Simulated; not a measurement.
# Zn_i (4-fold void) in ZnP2O6 (C2/c): charge-transition levels and formation energies, part 2 of 2

Charge states of Zn_i (4-fold void) in ZnP2O6 (C2/c), set against the band edges. Model: a cell of 72 host atoms with 1 Zn put in.

Place-levels on PBEsol runs: charge-transition levels and formation energies with image-charge correction and potential alignment at the atomic sites.

So far. Step 3 (Levels against the band edges, PBEsol): Under PBEsol the gap is 4.82 eV, (+2/+1) 3.70, (+1/0) 3.69, (0/−1) 4.87 (outside the gap) (with band filling) eV; the steps are inverted, so the lowest state changes at (+2/0) 3.70 eV.

**4. The same at the relaxations' own k-points**

The relaxations' own energies give the levels at their sampling, for comparison.

Contents of levels.relax_mesh.yaml:

```yaml
host:
  run: host.relax.run
  levels_from: { run: edges.relax.run }
states: [qm1_M1.relax.run, q0.relax.run, qp1_M1.relax.run, qp2.relax.run]
chemical_potentials:
  Zn:
    energy: -3280.903852
    dataset: "<sha256 of the dataset>"
```

On the command line:

```
> dft place-levels levels.relax_mesh.yaml -- --threads 4 --pin off --max-ram 7536MiB
```

Numbers of over 12 decimals in the logs are rounded to 6 here.

What it wrote:

```text
(+2/+1) 3.676 eV above the valence edge, 1.147 eV under the conduction edge
(+1/0) 3.677 eV above the valence edge, 1.147 eV under the conduction edge
[...]
formation energy of charge +2: -3.895 eV with the Fermi level at the valence edge
formation energy of charge +1: -0.219 eV with the Fermi level at the valence edge
formation energy of charge 0: +3.458 eV with the Fermi level at the valence edge
formation energy of charge -1: +8.330 eV with the Fermi level at the valence edge
  edges by pbesol of host.levels_from (edges.relax.run), its mesh sampled to repeats of 29.96 Å (the valence edge +0.045 eV and the conduction edge -0.389 eV from those of the host's own run), gap 4.823 eV; the host is sampled to repeats of 10.20 Å
[... the lines on each state left out ...]
```

Wall time 0.26 s (4 threads of Intel Xeon Platinum 8259CL at 2.50GHz (Skylake/Cascade Lake), shared host).

Levels between neighbouring charges, in eV above the valence top:

|  | gap (eV) | (+2/+1) | (+1/0) | (0/−1) |
| --- | --- | --- | --- | --- |
| one point at (¼, ¼, ¼) | 4.82 | 3.68 | 3.68 | 4.87 |
| a 2×2×2 shifted mesh | 4.82 | 3.70 | 3.69 | 4.87 |

Going from one point at (¼, ¼, ¼) to a 2×2×2 shifted mesh moves the levels that carry no band-filling term by up to 0.02 eV and formation energies against the elements by up to 0.04 eV; band-filling terms, which differ between samplings, are in these energies.

**5. Levels against the band edges, LDA**

LDA on the same structure is run to see how far the result rests on the functional, though not on the errors that semilocal functionals share; the sampling changes too, to one point at (¼, ¼, ¼), so differences hold both changes.

Contents of qm1_M1.lda/input.yaml:

```yaml
crystal:
  checkpoint: "../qm1_M1.relax.run"
  host: checkpoint
total_charge: -1
basis:
  ecutwfc: 420
  xc_grid: 2
hamiltonian:
  xc: lda
kpoints:
  mp_grid: { grid: [1, 1, 1], shift: [0.25, 0.25, 0.25] }
magnetization:
  spin_polarized: true
  initial_magnetization: 1
  spin_locking: { lock_magnetization: hard }
scf:
  occupations: { method: fermi_dirac, width: 0.01 }
  max_iter: 100
output:
  forces: true
  eigenvalues: true
  charged_corrections:
    epsilon: [2.92, 3.0, 2.95]
    static_epsilon: [[6.07, 0.0, -0.33], [0.0, 7.97, 0.0], [-0.33, 0.0, 7.91]]
    defect_position: [0.968488, 0.281512, 0.218488]
  eigenstates: { localisation: true }
  populations: true
  efg: {}
checkpoint:
  write: "../qm1_M1.lda.run"
  compress: false
  write_wavefunctions: false
  write_every: 100000
```

Run time: 61 s. Hardware: 4 threads; peak memory 2.8 GiB; 3.8 min of CPU time.

Contents of levels.lda.yaml:

```yaml
host:
  run: host.lda.run
  levels_from: { run: edges.lda.run }
states: [qm1_M1.lda.run, q0.lda.run, qp1_M1.lda.run, qp2.lda.run]
geometry_from:
  qm1_M1.lda.run: qm1_M1.relax.run
  q0.lda.run: q0.relax.run
  qp1_M1.lda.run: qp1_M1.relax.run
  qp2.lda.run: qp2.relax.run
  host.lda.run: host.relax.run
chemical_potentials:
  Zn:
    energy: -3246.255129
    dataset: "<sha256 of the dataset>"
```

On the command line:

```
> dft place-levels levels.lda.yaml -- --threads 4 --pin off --max-ram 7536MiB
```

What it wrote:

```text
[...]
formation energy of charge +2: -4.298 eV with the Fermi level at the valence edge
formation energy of charge +1: -0.525 eV with the Fermi level at the valence edge
formation energy of charge 0: +3.148 eV with the Fermi level at the valence edge
formation energy of charge -1: +8.082 eV with the Fermi level at the valence edge
  edges by lda of host.levels_from (edges.lda.run), its mesh sampled to repeats of 29.96 Å (the valence edge +0.047 eV and the conduction edge -0.385 eV from those of the host's own run), gap 4.791 eV; the host is sampled to repeats of 10.20 Å
[... the lines on each state left out ...]
```

Elapsed: 0.49 s, on 4 threads.

Under LDA the gap is 4.79 eV, (+2/+1) 3.77, (+1/0) 3.67, (0/−1) 4.93 (outside the gap) (with band filling) eV; the steps are inverted, so the lowest state changes at (+2/0) 3.72 eV.

**6. Cost and result**

Levels between neighbouring charges, in eV above each run's own valence top:

|  | gap (eV) | (+2/+1) | (+1/0) | (0/−1) | CPU time a state at this stage (restarts are quicker than cold starts) |
| --- | --- | --- | --- | --- | --- |
| PBEsol, 2×2×2 shifted mesh | 4.82 | 3.70 | 3.69 | 4.87 | 8.6 min |
| LDA on PBEsol structures, (¼, ¼, ¼) | 4.79 | 3.77 | 3.67 | 4.93 | 2.6 min |

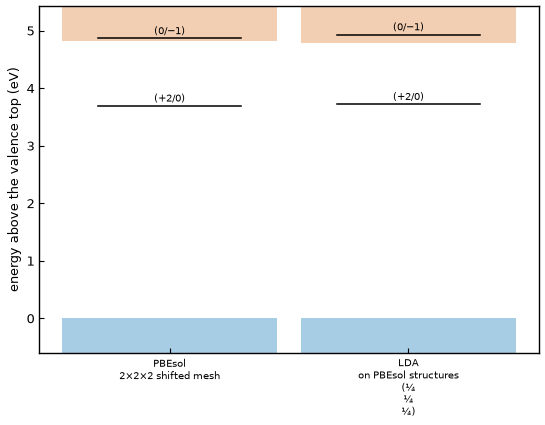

Levels between stable charges at each rung, each against its own band edges (shaded).

**7. Summary of results**

```
gap of the host                                                             : 4.82 eV (PBEsol)
level (plus 2/plus 1)                                                       : 3.70 eV above the valence top, not a change between lowest states
level (plus 1/0)                                                            : 3.69 eV above the valence top, not a change between lowest states
level (0/minus 1)                                                           : 4.87 eV above the valence top, past the conduction bottom (5.68 eV above the valence top without the band-filling term)
level (plus 2/0)                                                            : 3.70 eV above the valence top
lowest of the charges placed, just above the valence top (0.02 eV)          : +2
lowest of the charges placed, just below the conduction bottom (0.02 eV)    : 0
lowest formation energy at mid-gap of the charges run, elemental references : 0.93 eV
```

Of the charges placed (−1, 0, +1 and +2), the lowest changes at 3.70 eV (+2/0) above the valence top, in a gap of 4.82 eV. (+2/0) passes over charge +1, which lies 0.00 eV above the two there; a lower structure or spin state of it, if missed, would change that. Charges above +2 were not placed, so these runs say nothing of levels that involve them. States placed: +2 at 0 μB; +1 at 1 μB; 0 at 0 μB; −1 at 1 μB. Other spin states or structures, where not listed, weren't placed. The program finds carriers beyond a band edge of the host and adds a band-filling term at charge −1 (-0.81 eV); steps to such a charge show no bound level, and a defect level inside a band would be read the same way. Going from one point at (¼, ¼, ¼) to a 2×2×2 shifted mesh moves the levels that carry no band-filling term by up to 0.02 eV and formation energies against the elements by up to 0.04 eV; band-filling terms, which differ between samplings, are in these energies. Limits: PBEsol makes the gap too small and tends to spread out bound carriers; where a gas molecule sets a chemical potential or the host's formation energy, its binding is uncorrected; force components of up to 0.11 eV/Å remain in a run at the final settings.

[Logs are printed without paths, hosts, clocks, repeated set-up lines and the standing remarks that a program may print on its own settings, such as how far it seeks lower states.]

[Hosts, paths, dates, database ids (printed as entryN), source tags and the programs' standing remarks are cut or masked in the printed files.]

[Where a table of states has a column of steps, it counts the stored structures, which are thinned; the runs took as many ionic steps or more.]

[A defect's name tells the site on which it was built; relaxed atoms can leave that site.]

[For some hosts the program warned that the k-mesh of the response run may be too coarse for force constants and the static dielectric constant; such warnings are not shown here.]
